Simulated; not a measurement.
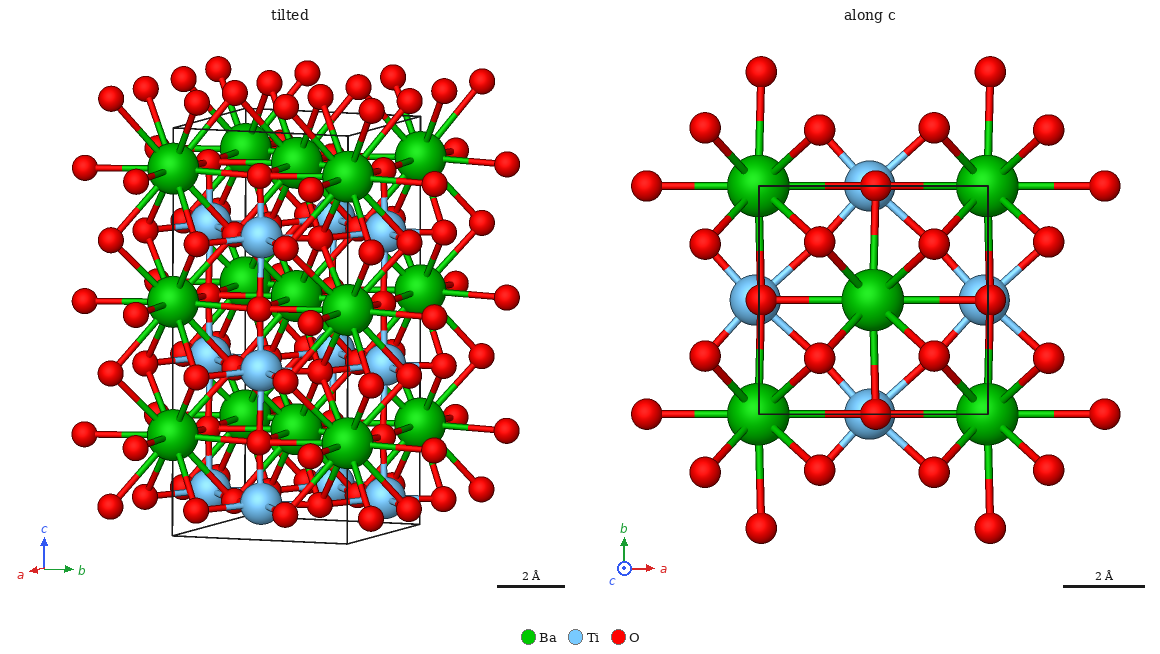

Crystal structure, ball-and-stick style, seen slightly off an axis and along the c axis. Thin lines show the conventional unit cell, with boundary atoms drawn in all their periodic places. Some atoms of the next cells are drawn as well.

BaTiO$_{3}$, space group Cm (No. 8), a = 5.70 Å, b = 5.68 Å, c = 12.32 Å, α = 90.00°, β = 90.29°, γ = 90.00°.

Computational set-up: DFT r2SCAN, scalar-relativistic, plane waves, PAW, plane waves up to 500 eV, k-points about 0.26 Å⁻¹ apart, Gaussian smearing of 0.05 eV, no spin polarisation.

### Is the electronic structure metallic or gapped?

A semiconductor at this level, with a gap of 2.69 eV on the k-mesh (the true edges may lie between mesh points, so the gap can be somewhat smaller).

### What pressure does the cell stand under at this volume?

The computed pressure is -2.1 GPa (stretched: it would shrink).

It derives from a structure as deposited in the Crystallography Open Database. The cell was then strained or its atoms displaced on purpose. An electronic-structure calculation with the program was run on it.

At this level of theory the run's own cell isn't at rest (forces up to 0.7 eV/Å), so its distances can differ from those at equilibrium, the more so the softer the solid.

Time and hardware: the r2SCAN single point behind this (15 atoms in its input) took 18 s on 2 threads of Intel Xeon 6975P-C (Granite Rapids), with a peak memory of 0.98 GiB. Command: `dft run input.yaml --threads 2 --pin off --max-ram 5120MiB --backend cpu --events-out ev --progress --plain --runs-dir out`. The host was shared with other jobs. The program was a development build.
